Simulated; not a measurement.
## Br_O (0) in a 72-atom cell of SiO2 (P3_121)

Aim: the structure, spin and electronic states of Br_O in SiO2 (P3_121) with charge 0. The model is a cell of 72 host atoms with 1 O taken out and 1 Br put in.

Main program and level: unnamed code; plane-wave PAW DFT, r2SCAN; relaxation and single points of a defect supercell.

### 1. The structure

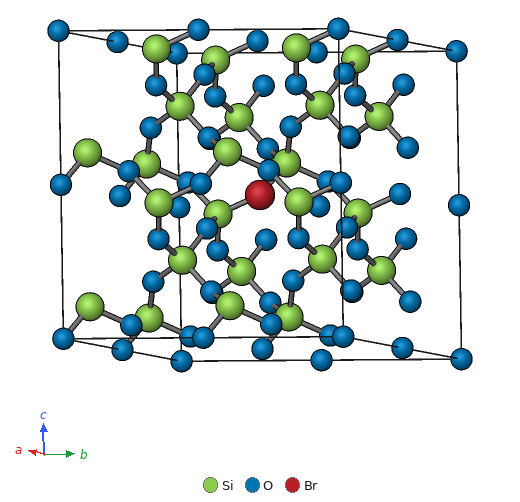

The cell as given, slightly off an axis (silicon green, oxygen blue, bromine red). Bonds to atoms that aren't drawn are left out. Some periodic images of atoms are drawn too.

The cell holds 72 atoms: 24 Si, 47 O and 1 Br. Cell: a = 9.842 Å, b = 9.842 Å, c = 10.833 Å, α = 90.0°, β = 90.0°, γ = 120.0°. It derives from SiO2 (space group P3_121). Nearest the centre at fractional (0.293, 0.428, 0.559): Br14 at 0.00 Å, Si10 at 1.61 Å, Si30 at 1.62 Å, O16 at 2.62 Å, O34 at 2.62 Å, O9 at 2.62 Å, O35 at 2.64 Å, O4 at 2.65 Å.

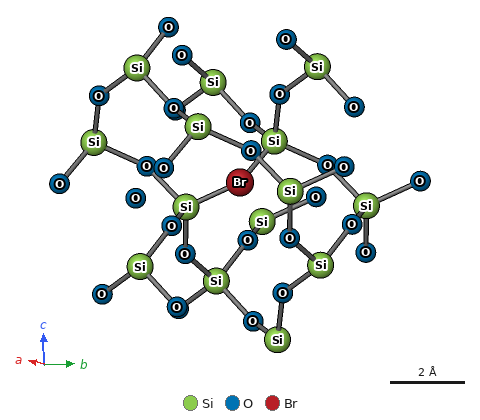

The atoms within 5 Å of the centre. Bonds to atoms that aren't drawn are left out.

The host's dielectric constants go in as inputs: (2.49, 2.49, 2.52) for the electrons alone, (4.64, 4.64, 4.86) with the ions, computed on the host (DFPT, PBEsol, on the r2SCAN cell), and a cell off the functional's own equilibrium shifts the ionic part.

The cell's shortest repeat is 9.8 Å.

Spin is on, and the cell's moment is fixed at 1 μB.

### 2. Geometry, r2SCAN

Each atom starts 0.05 Å or so off its site in a random direction. Forces are taken at one point at (¼, ¼, ¼). The electron count is odd, so at least one spin is unpaired; this run locks the moment at 1 μB.

q0_M1.relax/input.yaml reads:

```yaml
crystal:
  lattice:
    - [9.84220413, 0.0, 0.0]
    - [-4.92110207, 8.52359881, 0.0]
    - [0.0, 0.0, 10.83306953]
  atoms:
    - { symbol: Si, position: [0.26551436, 0.26551436, 0.0] }
    - { symbol: Si, position: [0.0, 0.23448564, 0.33333333] }
    - { symbol: Si, position: [0.23448564, 0.0, 0.16666667] }
    - { symbol: O, position: [0.13451903, 0.2066065, 0.39229212] }
    - { symbol: O, position: [0.2933935, 0.42791253, 0.05895878] }
    - { symbol: O, position: [0.07208747, 0.36548097, 0.22562545] }
    - { symbol: O, position: [0.2066065, 0.13451903, 0.10770788] }
    - { symbol: O, position: [0.36548097, 0.07208747, 0.27437455] }
    - { symbol: O, position: [0.42791253, 0.2933935, 0.44104122] }
    - { symbol: Si, position: [0.26551436, 0.26551436, 0.5] }
    - { symbol: Si, position: [0.0, 0.23448564, 0.83333333] }
    - { symbol: Si, position: [0.23448564, 0.0, 0.66666667] }
    - { symbol: O, position: [0.13451903, 0.2066065, 0.89229212] }
    - { symbol: Br, position: [0.2933935, 0.42791253, 0.55895878] }
    - { symbol: O, position: [0.07208747, 0.36548097, 0.72562545] }
    - { symbol: O, position: [0.2066065, 0.13451903, 0.60770788] }
    - { symbol: O, position: [0.36548097, 0.07208747, 0.77437455] }
    - { symbol: O, position: [0.42791253, 0.2933935, 0.94104122] }
    - { symbol: Si, position: [0.26551436, 0.76551436, 0.0] }
    - { symbol: Si, position: [0.0, 0.73448564, 0.33333333] }
    - { symbol: Si, position: [0.23448564, 0.5, 0.16666667] }
    - { symbol: O, position: [0.13451903, 0.7066065, 0.39229212] }
    - { symbol: O, position: [0.2933935, 0.92791253, 0.05895878] }
    - { symbol: O, position: [0.07208747, 0.86548097, 0.22562545] }
    - { symbol: O, position: [0.2066065, 0.63451903, 0.10770788] }
    - { symbol: O, position: [0.36548097, 0.57208747, 0.27437455] }
    - { symbol: O, position: [0.42791253, 0.7933935, 0.44104122] }
    - { symbol: Si, position: [0.26551436, 0.76551436, 0.5] }
    - { symbol: Si, position: [0.0, 0.73448564, 0.83333333] }
    - { symbol: Si, position: [0.23448564, 0.5, 0.66666667] }
    - { symbol: O, position: [0.13451903, 0.7066065, 0.89229212] }
    - { symbol: O, position: [0.2933935, 0.92791253, 0.55895878] }
    - { symbol: O, position: [0.07208747, 0.86548097, 0.72562545] }
    - { symbol: O, position: [0.2066065, 0.63451903, 0.60770788] }
    - { symbol: O, position: [0.36548097, 0.57208747, 0.77437455] }
    - { symbol: O, position: [0.42791253, 0.7933935, 0.94104122] }
    - { symbol: Si, position: [0.76551436, 0.26551436, 0.0] }
    - { symbol: Si, position: [0.5, 0.23448564, 0.33333333] }
    - { symbol: Si, position: [0.73448564, 0.0, 0.16666667] }
    - { symbol: O, position: [0.63451903, 0.2066065, 0.39229212] }
    - { symbol: O, position: [0.7933935, 0.42791253, 0.05895878] }
    - { symbol: O, position: [0.57208747, 0.36548097, 0.22562545] }
    - { symbol: O, position: [0.7066065, 0.13451903, 0.10770788] }
    - { symbol: O, position: [0.86548097, 0.07208747, 0.27437455] }
    - { symbol: O, position: [0.92791253, 0.2933935, 0.44104122] }
    - { symbol: Si, position: [0.76551436, 0.26551436, 0.5] }
    - { symbol: Si, position: [0.5, 0.23448564, 0.83333333] }
    - { symbol: Si, position: [0.73448564, 0.0, 0.66666667] }
    - { symbol: O, position: [0.63451903, 0.2066065, 0.89229212] }
    - { symbol: O, position: [0.7933935, 0.42791253, 0.55895878] }
    - { symbol: O, position: [0.57208747, 0.36548097, 0.72562545] }
    - { symbol: O, position: [0.7066065, 0.13451903, 0.60770788] }
    - { symbol: O, position: [0.86548097, 0.07208747, 0.77437455] }
    - { symbol: O, position: [0.92791253, 0.2933935, 0.94104122] }
    - { symbol: Si, position: [0.76551436, 0.76551436, 0.0] }
    - { symbol: Si, position: [0.5, 0.73448564, 0.33333333] }
    - { symbol: Si, position: [0.73448564, 0.5, 0.16666667] }
    - { symbol: O, position: [0.63451903, 0.7066065, 0.39229212] }
    - { symbol: O, position: [0.7933935, 0.92791253, 0.05895878] }
    - { symbol: O, position: [0.57208747, 0.86548097, 0.22562545] }
    - { symbol: O, position: [0.7066065, 0.63451903, 0.10770788] }
    - { symbol: O, position: [0.86548097, 0.57208747, 0.27437455] }
    - { symbol: O, position: [0.92791253, 0.7933935, 0.44104122] }
    - { symbol: Si, position: [0.76551436, 0.76551436, 0.5] }
    - { symbol: Si, position: [0.5, 0.73448564, 0.83333333] }
    - { symbol: Si, position: [0.73448564, 0.5, 0.66666667] }
    - { symbol: O, position: [0.63451903, 0.7066065, 0.89229212] }
    - { symbol: O, position: [0.7933935, 0.92791253, 0.55895878] }
    - { symbol: O, position: [0.57208747, 0.86548097, 0.72562545] }
    - { symbol: O, position: [0.7066065, 0.63451903, 0.60770788] }
    - { symbol: O, position: [0.86548097, 0.57208747, 0.77437455] }
    - { symbol: O, position: [0.92791253, 0.7933935, 0.94104122] }
  host:
    repeats: [2, 2, 2]
    atoms:
      - { symbol: Si, position: [0.53102872, 0.53102872, 0.0] }
      - { symbol: Si, position: [0.0, 0.46897128, 0.66666667] }
      # ... 7 more atoms of the perfect host
basis:
  ecutwfc: 500
  xc_grid: 2
hamiltonian:
  xc: r2scan
  pseudopotentials: { kind: paw, paw: { folder: soft_1 } }
kpoints:
  mp_grid: { grid: [1, 1, 1], shift: [0.25, 0.25, 0.25] }
magnetization:
  spin_polarized: true
  initial_magnetization: 1
  spin_locking: { lock_magnetization: hard }
scf:
  occupations: { method: fixed }
  max_iter: 80
output:
  forces: true
  charged_corrections:
    epsilon: [2.49, 2.49, 2.52]
    static_epsilon: [4.64, 4.64, 4.86]
    defect_position: [0.293394, 0.427913, 0.558959]
relax:
  f_tol: 0.02
  max_steps: 80
  random_displacement: { amplitude: 0.05, seed: 9946 }
checkpoint:
  write: "../q0_M1.relax.run"
  compress: false
  write_wavefunctions: true
  write_every: 100000
```

On the command line:

```console
> dft run input.yaml --threads 4 --pin off --max-ram 7536MiB --backend cpu --events-out ev --progress --plain --runs-dir out
```

Numbers of over 12 decimals in the logs are rounded to 6 here.

Output:

```text
[... repeated set-up lines and file paths are left out, and long positions are rounded to six places ...]
Warning: This run holds its total moment fixed (magnetization.spin_locking.lock_magnetization: hard) and mixes its density by anderson or broyden (scf.mixing.algorithm, typed or taken by auto). [...]
Engine: dft, aarch64-unknown-linux-gnu
Pseudopotentials: kind: paw
Pseudopotential: Si, paw, valence charge 4, recommended cutoff 500 eV (meta_gga), soft_1/Si.paw
Pseudopotential: O, paw, valence charge 6, recommended cutoff 500 eV (meta_gga), soft_1/O.paw
Pseudopotential: Br, paw, valence charge 7, recommended cutoff 500 eV (meta_gga), soft_1/Br.paw
Functional definition: r2SCAN
  parameter k0 = 0.174
  parameter k1 = 0.065
  parameter a1 = 4.9479
  exchange = r2scan_x(k0 = k0, k1 = k1, a1 = a1)
  correlation = r2scan_c
Crystal: 72 atoms, lattice volume = 908.797 Å³
Basis set: ecut = 500 eV, 23025 PW (Γ), exchange–correlation on 144×144×160 points (8 copies of the dense FFT grid, shifted against one another)
Bands: 265, of which v1, the nominal top of the filled ones, is band 193 counted from 1 (192 counted from 0)
Symmetry: 1 space group operations
k-points: 1
Non-local potential: Si, projectors of the file, l = 0: 2, l = 1: 2, l = 2: 1
Non-local potential: O, projectors of the file, l = 0: 2, l = 1: 2, l = 2: 1
Non-local potential: Br, projectors of the file, l = 0: 2, l = 1: 2, l = 2: 2
PAW form: soft (Blöchl's): semilocal exchange-correlation on the pseudo side does not see the compensation charge
PAW frozen core: Si, regenerated for the run's functional (the file was generated under x = pbe(κ = 0.804, μ = 0.219515), c = pbe(β = 0.066725))
PAW frozen core: O, regenerated for the run's functional (the file was generated under x = pbe(κ = 0.804, μ = 0.219515), c = pbe(β = 0.066725))
PAW frozen core: Br, regenerated for the run's functional (the file was generated under x = pbe(κ = 0.804, μ = 0.219515), c = pbe(β = 0.066725))
PAW one-centre angular grid: Si, 302 points (default); XC on 160 Gauss nodes
PAW one-centre angular grid: O, 302 points (default); XC on 160 Gauss nodes
PAW one-centre angular grid: Br, 302 points (default); XC on 160 Gauss nodes
Initial density: superposition of atomic densities (chi_scale 0.1, normalization cell, long waves kept (reshape's long-wave potential 0.23 eV rms))
Starting moments: Σ|m| = 1 μB on 72 of 72 sites
Initial wavefunctions: pseudopotential atomic-orbital guess
Functional: x = r2scan, c = r2scan; τ floored in thin density (d = 2e-4 eV/Å³)
SCF iter   1: F=—  HF=-44952.164429 eV  |F-HF|=—  |Δ(HF+E_count)|=         —  Δρ=6.58e-2 (↑6.48e-2 ↓6.58e-2)  dr2=1.41e2  dr2_τ=4.17e0  dr2_m=2.43e-2  M=1.000 μB ∫|m|=1.003 μB  β_m=1.20  ethr=3.10e-3  ⟨swp⟩=7.0  Hψ=2044  notcnv=0  defer=138
preconditioner: auto → Resta (q_TF=auto, 2.364 Å⁻¹)  ε∞=2.9  [insulator: Δε(μ)=0.142 eV  Ē_g=15.240 eV  n_scr=212 (ndim 8)  ℏωp=20.9 eV  f_vac=0.003  ε∞_Penn≈2.9]
spin=Collinear: Resta preconditioning applied to the charge; magnetization (m = ρ↑ − ρ↓) channel mixes plain (no charge-response kernel on spin).
SCF iter   2: F=—  HF=-44925.193568 eV  |F-HF|=—  |Δ(HF+E_count)|=    2.70e1  Δρ=3.29e-2 (↑3.29e-2 ↓3.25e-2)  dr2=3.72e1  dr2_τ=4.27e-1  dr2_m=4.28e-2  M=1.000 μB ∫|m|=1.075 μB  β_m=1.20  ethr=3.10e-3  ⟨swp⟩=3.0  Hψ=951  notcnv=0  defer=138  κ⁻¹=1.0e0(r=1)
SCF iter   3: F=—  HF=-44921.982567 eV  |F-HF|=—  |Δ(HF+E_count)|=    3.21e0  Δρ=1.68e-2 (↑1.63e-2 ↓1.68e-2)  dr2=5.55e0  dr2_τ=8.70e-2  dr2_m=2.22e-2  M=1.000 μB ∫|m|=1.249 μB  β_m=1.20  ethr=3.10e-3  ⟨swp⟩=3.5  Hψ=806  notcnv=0  defer=138  κ⁻¹=6.0e-2(r=2)
SCF iter   4: F=—  HF=-44922.617440 eV  |F-HF|=—  |Δ(HF+E_count)|=   6.35e-1  Δρ=1.02e-2 (↑1.00e-2 ↓1.02e-2)  dr2=1.58e0  dr2_τ=3.78e-2  dr2_m=4.72e-3  M=1.000 μB ∫|m|=1.150 μB  β_m=1.20  ethr=1.44e-3  ⟨swp⟩=3.0  Hψ=857  notcnv=0  defer=136  κ⁻¹=9.2e-3(r=3)
SCF iter   5: F=—  HF=-44922.912846 eV  |F-HF|=—  |Δ(HF+E_count)|=   2.95e-1  Δρ=3.98e-3 (↑3.98e-3 ↓2.03e-3)  dr2=5.42e-1  dr2_τ=2.86e-3  dr2_m=2.35e-2  M=1.000 μB ∫|m|=1.094 μB  β_m=1.20  ethr=4.10e-4  ⟨swp⟩=4.0  Hψ=774  notcnv=0  defer=141  κ⁻¹=2.0e-3(r=4)
SCF iter   6: F=—  HF=-44922.904475 eV  |F-HF|=—  |Δ(HF+E_count)|=   8.37e-3  Δρ=3.08e-3 (↑3.08e-3 ↓1.95e-3)  dr2=3.84e-1  dr2_τ=1.89e-3  dr2_m=7.42e-3  M=1.000 μB ∫|m|=1.084 μB  β_m=1.20  ethr=1.41e-4  ⟨swp⟩=2.5  Hψ=478  notcnv=0  defer=141  κ⁻¹=1.0e-4(r=5)
SCF iter   7: F=—  HF=-44922.972066 eV  |F-HF|=—  |Δ(HF+E_count)|=   6.76e-2  Δρ=3.23e-3 (↑3.23e-3 ↓8.87e-4)  dr2=3.33e-1  dr2_τ=2.71e-3  dr2_m=2.28e-2  M=1.000 μB ∫|m|=1.083 μB  β_m=1.20  ethr=9.99e-5  ⟨swp⟩=5.0  Hψ=951  notcnv=0  defer=141  κ⁻¹=1.3e-5(r=6)
SCF iter   8: F=—  HF=-44922.940538 eV  |F-HF|=—  |Δ(HF+E_count)|=   3.15e-2  Δρ=1.88e-3 (↑1.88e-3 ↓6.81e-4)  dr2=1.14e-1  dr2_τ=7.43e-4  dr2_m=6.97e-3  M=1.000 μB ∫|m|=1.081 μB  β_m=1.20  ethr=8.66e-5  ⟨swp⟩=4.0  Hψ=894  notcnv=0  defer=141  κ⁻¹=9.6e-6(r=7)
SCF iter   9: F=—  HF=-44922.933478 eV  |F-HF|=—  |Δ(HF+E_count)|=   7.06e-3  Δρ=1.07e-3 (↑1.07e-3 ↓5.73e-4)  dr2=3.62e-2  dr2_τ=2.59e-4  dr2_m=1.72e-3  M=1.000 μB ∫|m|=1.087 μB  β_m=1.20  ethr=2.96e-5  ⟨swp⟩=4.0  Hψ=795  notcnv=0  defer=141  κ⁻¹=8.8e-6(r=8)
[...]
relax step  11: F+E_penalty+E_count = -44942.24315898 eV  Δ(F+E_penalty+E_count) = -1.256e-1 eV  max|allowed force component| = 6.518e-1 eV/Å  Δτ_max = 0.2000 Å  (8 SCF iters, dr2 threshold 1.00e-4 eV, accepted)
relax step  12: F+E_penalty+E_count = -44942.28932596 eV  Δ(F+E_penalty+E_count) = -4.617e-2 eV  max|allowed force component| = 7.258e-1 eV/Å  Δτ_max = 0.1037 Å  (7 SCF iters, dr2 threshold 1.00e-4 eV, accepted)
relax step  13: F+E_penalty+E_count = -44942.31981353 eV  Δ(F+E_penalty+E_count) = -3.049e-2 eV  max|allowed force component| = 6.734e-2 eV/Å  Δτ_max = 0.0417 Å  (6 SCF iters, dr2 threshold 1.00e-4 eV, accepted)
relax step  14: F+E_penalty+E_count = -44942.32158170 eV  Δ(F+E_penalty+E_count) = -1.768e-3 eV  max|allowed force component| = 4.583e-2 eV/Å  Δτ_max = 0.0199 Å  (9 SCF iters, accepted)
[...]
relax step  15: F+E_penalty+E_count = -44942.32195488 eV  Δ(F+E_penalty+E_count) = -3.732e-4 eV  max|allowed force component| = 1.455e-2 eV/Å  Δτ_max = 0.0109 Å  (8 SCF iters, accepted)
NSCF: frozen V_eff on 1 k-points
the band table was solved once a step of the walk had ended and its energy, with any forces and stress, was formed, with the checks that follow a solve (2915 applications of the Hamiltonian). They found nothing against the state; [...]
iter 1 solved again at ethr=1.29e-11 eV; its pass at ethr=3.10e-3 eV (dr2=4.97e-8 eV) is discarded
SCF iter   1: F=—  HF=-44942.321955 eV  |F-HF|=—  |Δ(HF+E_count)|=         —  Δρ=1.63e-6 (↑1.63e-6 ↓1.61e-6)  dr2=4.97e-8  dr2_τ=1.25e-9  dr2_m=1.77e-10  M=1.000 μB ∫|m|=1.067 μB  β_m=1.20  ethr=1.29e-11  ⟨swp⟩=1.0  Hψ=1472  notcnv=0
SCF iter   2: F=-44942.321955 eV  HF=-44942.321955 eV  |F-HF|=3.39e-8  |Δ(HF+E_count)|=   2.33e-8  Δρ=1.18e-6 (↑1.18e-6 ↓1.18e-6)  dr2=2.94e-8  dr2_τ=6.94e-10  dr2_m=5.82e-12  M=1.000 μB ∫|m|=1.067 μB  ethr=1.29e-11  ⟨swp⟩=3.0  Hψ=1058  notcnv=0
SCF 16 converged in 2 iterations: F = -44942.321955 eV  dr2 = 2.94e-8
NSCF: frozen V_eff on 1 k-points
the band table was solved once a step of the walk had ended and its energy, with any forces and stress, was formed, with the checks that follow a solve (1858 applications of the Hamiltonian). They found nothing against the state; [...]
SCF converged after 2 iterations
Stability not checked: this state was not tested for a lower state beside it, because the mixer in use, unlike msr1, does not test its closes by its own steps (another_mixer; see scf.mixing.algorithm and scf.lower_state_search)
Magnetization: 1.0000 μB (193.0000 up, 192.0000 down)
Absolute magnetization: 1.0703 μB (∫|ρ↑−ρ↓|, with the PAW one-centre terms)
Spin contamination: 0.0026 ħ² per cell (⟨S²⟩ above its minimum at these occupations)
Per-site moments (μB) at R_I (Å): [(1.6209993340926363e-5, 0.663842), (0.00123072, 0.657452), (-0.000301562, 0.661524), [... 69 left out ...]
Free energy (F): -44942.321955 eV
Harris-Foulkes:  -44942.321955 eV  (|F-HF|=3.39e-8)
Internal energy: -44942.321955 eV  (E = F + TS)
E sigma→0 (E₀):  -44942.321955 eV
Fermi energy:    5.361954 (↑ 5.361954, ↓ 3.121248) eV
--- Per-component energies (eV) ---
  E_band       = -1846.388345
  E_kinetic    = 9370.266696
  E_local      = -23085.441943  (includes V_loc(G=0)·N_el)
  E_nonlocal   = 2993.628646
  E_hartree    = 8480.689599
  E_xc         = -4838.218128
  E_vxc        = -6244.150548  (∫ρ·V_xc dr)
  E_paw        = -22575.941030  (= ΣΔE_a)
  E_vpaw       = -2229.403816  (= ΣTr[D̂ρ^β])
  E_aug_tail   = 0.013255  (compensation charges beyond the density's cutoff)
  E_vtau       = 387.320203  (kinetic-family band-sum trace: ∫τ·v_τ [+ j·A + Jᵃ·Aᵃ] dr)
  E_ewald      = -15283.825230
  E_core_change = -3.493821  (= ΣΔE_core)
  E_smearing   = -0.000000  (= −TS)
  E_closure    = 0.000000  (closes the sum)
  Σ components = -44942.321955   (vs F -44942.321955, Δ=0.00e0)
--- Forces (eV/Å), atoms counted from 1 ---
  atom   1  Si     0.00076058    -0.00451397     0.00466755
  atom   2  Si     0.00332978    -0.00341529    -0.00043450
  [... 1 atom left out ...]
  atom   4  O      0.00121655     0.00578568     0.00388397
  [... 4 atoms left out ...]
  atom   9  O      0.00002727     0.00005198    -0.00061330
  atom  10  Si    -0.00133624    -0.00651600    -0.00139339
  [... 3 atoms left out ...]
  atom  14  Br    -0.01456595     0.01307685     0.00207452
  atom  15  O      0.00579792     0.00641752    -0.00517352
  atom  16  O     -0.00264254     0.00426198     0.00150129
  [... 9 atoms left out ...]
  atom  26  O     -0.00072893    -0.00014185     0.00026606
  [... 3 atoms left out ...]
  atom  30  Si    -0.00001924    -0.00243905     0.00565127
  [... 3 atoms left out ...]
  atom  34  O      0.00263273    -0.00268391    -0.00139324
  atom  35  O      0.00176462    -0.00382672    -0.00427716
  [... 37 atoms left out ...]
  max |Σ_I F_I| component: 1.82e-3 eV/Å
--- Band table (eV) ---
  k-point 0 ↑: bands = ["-18.0307", "-17.8912", "-17.8495", "-17.8010", [... 257 left out ...] "15.0371", "15.0544", "15.1382", "15.1676"]
  k-point 0 ↓: bands = ["-18.0246", "-17.8864", "-17.8462", "-17.7926", [... 257 left out ...] "15.0495", "15.0743", "15.1558", "15.1890"]
--- Relaxed structure (15 steps of the walk, 15 accepted, 0 SCFs on fresh bases) ---
  F+E_penalty+E_count = -44942.32195488 eV   max|allowed force component| = 1.455e-2 eV/Å
  atoms:
    - { symbol: Si, position: [0.267084, 0.276956, 0.003098] }
    - { symbol: Si, position: [-0.000977, 0.242832, 0.331114] }
    [... 1 atom left out ...]
    - { symbol: O, position: [0.134331, 0.213345, 0.381340] }
    [... 4 atoms left out ...]
    - { symbol: O, position: [0.407283, 0.237146, 0.429218] }
    - { symbol: Si, position: [0.217067, 0.128703, 0.449271] }
    [... 3 atoms left out ...]
    - { symbol: Br, position: [0.365884, 0.464101, 0.556172] }
    - { symbol: O, position: [0.068648, 0.364812, 0.726083] }
    - { symbol: O, position: [0.181597, 0.107978, 0.598025] }
    [... 9 atoms left out ...]
    - { symbol: O, position: [0.366026, 0.578253, 0.276071] }
    [... 3 atoms left out ...]
    - { symbol: Si, position: [0.230052, 0.515499, 0.683869] }
    [... 3 atoms left out ...]
    - { symbol: O, position: [0.194826, 0.638673, 0.613660] }
    - { symbol: O, position: [0.343866, 0.585763, 0.802109] }
    [... 37 atoms left out ...]
```

Wall time 12 min (4 threads of Arm Neoverse V1, shared host); peak memory 3.6 GiB; 46 min of CPU time.

(Part 1 of 2 ends here.)

[Logs are printed without paths, hosts, clocks, repeated set-up lines and the standing remarks that a program may print on its own settings, such as how far it seeks lower states.]

[Hosts, paths, dates, database ids (printed as entryN), source tags and the programs' standing remarks are cut or masked in the printed files.]

[A defect's name tells the site on which it was built; relaxed atoms can leave that site.]

[For some hosts the program warned that the k-mesh of the response run may be too coarse for force constants and the static dielectric constant; such warnings are not shown here.]
